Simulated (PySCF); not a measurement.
# CSe (SMILES [C][Se]): B3LYP/3-21G

Aim: the vertical ionisation energy of CSe at B3LYP/3-21G, from 2 runs. 

The calculation is run with PySCF 2.14.0.

**1. The system as given**

The species is CSe (2 atoms), meant as a singlet with charge 0. As SMILES, `[C][Se]`. Geometry: relaxed at PBE0-D4/def2-TZVP.

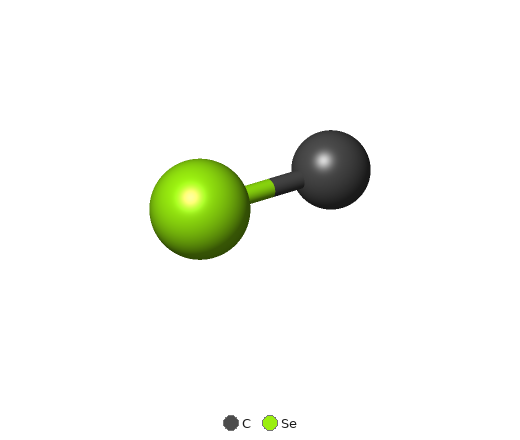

Viewed from a chosen angle; carbon dark grey, selenium green.

**2. A single-point energy at B3LYP/3-21G**

calc.py

```python
# CSe
from pyscf import gto, dft

molecule = gto.M(
    atom=[
    ('C', (0.000000, 0.000000, -0.008520)),
    ('Se', (-0.000000, -0.000000, 1.662780)),
],
    verbose=4,
    max_memory=1860,
    basis='3-21g',
)

calc0 = dft.RKS(molecule)
calc0.xc = 'b3lyp'
calc0.conv_tol = 1e-10
calc0.grids.level = 4
calc0.kernel()
if not calc0.converged:
    calc0 = calc0.newton().run(calc0.mo_coeff, calc0.mo_occ)

energy = calc0.e_tot
print('E = %.10f Eh' % energy)
```

Run with:

```console
OMP_NUM_THREADS=1 python calc.py
```

The log of the run:

```text
PySCF version 2.14.0

[INPUT] num. atoms = 2
[INPUT] num. electrons = 40
[INPUT] charge = 0
[INPUT] spin (= nelec alpha-beta = 2S) = 0
[INPUT] symmetry False subgroup None
[INPUT] Mole.unit = angstrom
[INPUT] Symbol           X                Y                Z      unit          X                Y                Z       unit  Magmom
[INPUT]  1 C      0.000000000000   0.000000000000  -0.008520000000 AA    0.000000000000   0.000000000000  -0.016100466581 Bohr   0.0
[INPUT]  2 Se     0.000000000000   0.000000000000   1.662780000000 AA    0.000000000000   0.000000000000   3.142198805404 Bohr   0.0

nuclear repulsion = 64.5917256193861
number of shells = 15
number of NR pGTOs = 69
number of NR cGTOs = 31
basis = 3-21g
ecp = {}

******** <class 'pyscf.dft.rks.RKS'> ********
method = RKS
initial guess = minao
damping factor = 0
level_shift factor = 0
DIIS = <class 'pyscf.scf.diis.CDIIS'>
diis_start_cycle = 1
diis_space = 8
diis_damp = 0
SCF conv_tol = 1e-10
SCF conv_tol_grad = None
SCF max_cycles = 50
direct_scf = True
direct_scf_tol = 1e-13
XC library pyscf.dft.libxc version 7.0.0
    S. Lehtola, C. Steigemann, M. J.T. Oliveira, and M. A.L. Marques.,  SoftwareX 7, 1–5 (2018)
XC functionals = b3lyp
    P. J. Stephens, F. J. Devlin, C. F. Chabalowski, and M. J. Frisch.,  J. Phys. Chem. 98, 11623 (1994)
radial grids:
    Treutler-Ahlrichs [JCP 102, 346 (1995); DOI:10.1063/1.469408] (M4) radial grids

becke partition: Becke, JCP 88, 2547 (1988); DOI:10.1063/1.454033
pruning grids: <function nwchem_prune>
grids dens level: 4
symmetrized grids: False
atomic radii adjust function: <function treutler_atomic_radii_adjust>
small_rho_cutoff = 0
Set gradient conv threshold to 1e-05
Initial guess from minao.
tot grids = 58800
init E= -2425.79378185131
  HOMO = -0.311500684566265  LUMO = -0.135057189044426  gap/eV = 4.80127
cycle= 1 E= -2427.97774341294  delta_E= -2.18  |g|= 0.211  |ddm|= 1.91
  HOMO = -0.31003123589557  LUMO = -0.0979008014038409  gap/eV = 5.77236
cycle= 2 E= -2427.8666898339  delta_E= 0.111  |g|= 0.653  |ddm|= 0.788
  HOMO = -0.274842331644351  LUMO = -0.0752009532385382  gap/eV = 5.43252
cycle= 3 E= -2427.98978087448  delta_E= -0.123  |g|= 0.0401  |ddm|= 0.607
  HOMO = -0.285304654068385  LUMO = -0.0824943240741364  gap/eV = 5.51875
cycle= 4 E= -2427.99029059799  delta_E= -0.00051  |g|= 0.00385  |ddm|= 0.0525
  HOMO = -0.284394864182912  LUMO = -0.0813095788019738  gap/eV = 5.52623
cycle= 5 E= -2427.99029512229  delta_E= -4.52e-06  |g|= 0.000937  |ddm|= 0.00589
  HOMO = -0.284384584064127  LUMO = -0.0813226236473472  gap/eV = 5.52560
cycle= 6 E= -2427.9902954189  delta_E= -2.97e-07  |g|= 0.00019  |ddm|= 0.00117
  HOMO = -0.284398200441632  LUMO = -0.0813348032659353  gap/eV = 5.52564
cycle= 7 E= -2427.99029543024  delta_E= -1.13e-08  |g|= 4.33e-06  |ddm|= 0.000237
  HOMO = -0.284398554545352  LUMO = -0.0813351756110603  gap/eV = 5.52564
cycle= 8 E= -2427.99029543025  delta_E= -5.46e-12  |g|= 1.68e-06  |ddm|= 8.44e-06
  HOMO = -0.284399041590523  LUMO = -0.0813355479682996  gap/eV = 5.52564
Extra cycle  E= -2427.99029543024  delta_E= 6.37e-12  |g|= 5.38e-06  |ddm|= 7.27e-06
converged SCF energy = -2427.99029543024
E = -2427.9902954302 Eh
```

It took 1.9 s on 1 thread of Arm Neoverse V1, shared host; peak memory 0.19 GiB.

**3. The doublet cation, same level**

calc.py

```python
from pyscf import gto, dft

mol = gto.M(
    atom='C 0.000000 0.000000 -0.008520; Se -0.000000 -0.000000 1.662780',
    verbose=4,
    basis='3-21g',
    spin=1,
    charge=1,
    max_memory=1860,
)

myscf = dft.UKS(mol)
myscf.xc = 'b3lyp'
myscf.conv_tol = 1e-10
myscf.grids.level = 4
myscf.kernel()
if not myscf.converged:
    myscf = myscf.newton().run(myscf.mo_coeff, myscf.mo_occ)

e_tot = myscf.e_tot
print('Final energy', e_tot)
```

Run with:

```console
OMP_NUM_THREADS=1 python calc.py
```

The log of the run:

```text
PySCF version 2.14.0

[INPUT] num. atoms = 2
[INPUT] num. electrons = 39
[INPUT] charge = 1
[INPUT] spin (= nelec alpha-beta = 2S) = 1
[INPUT] symmetry False subgroup None
[INPUT] Mole.unit = angstrom
[INPUT] Symbol           X                Y                Z      unit          X                Y                Z       unit  Magmom
[INPUT]  1 C      0.000000000000   0.000000000000  -0.008520000000 AA    0.000000000000   0.000000000000  -0.016100466581 Bohr   0.0
[INPUT]  2 Se     0.000000000000   0.000000000000   1.662780000000 AA    0.000000000000   0.000000000000   3.142198805404 Bohr   0.0

nuclear repulsion = 64.5917256193861
number of shells = 15
number of NR pGTOs = 69
number of NR cGTOs = 31
basis = 3-21g
ecp = {}

[... 34 lines left out ...]
WARN: HOMO -0.311500684566267 >= LUMO -0.311500684566268
[... 46 lines left out ...]
converged SCF energy = -2427.59799525919  <S^2> = 0.82793651  2S+1 = 2.0764744
Final energy -2427.5979952591906
```

Wall time 3.6 s (1 thread of Arm Neoverse V1, shared host); peak memory 0.2 GiB.

**4. What came out**

Level: B3LYP/3-21G.

| quantity | value |
| --- | --- |
| singlet CSe: total energy | -2427.99030 Eh |
| singlet CSe: dipole moment | 1.94 D |
| singlet CSe: HOMO energy | -7.74 eV |
| singlet CSe: LUMO energy | -2.21 eV |
| singlet CSe: HOMO–LUMO gap | 5.53 eV |
| doublet cation: total energy | -2427.59800 Eh |
| doublet cation: HOMO energy (highest over α and β) | -16.88 eV |
| doublet cation: LUMO energy (lowest over α and β) | -13.39 eV |
| doublet cation: ⟨S²⟩ | 0.828 |
| vertical ionisation energy (to the doublet cation) | 10.675 eV |

The vertical ionisation energy comes to 10.68 eV (1030 kJ/mol). The negative HOMO energy of the first species, 7.74 eV, lies 2.94 eV below that difference.
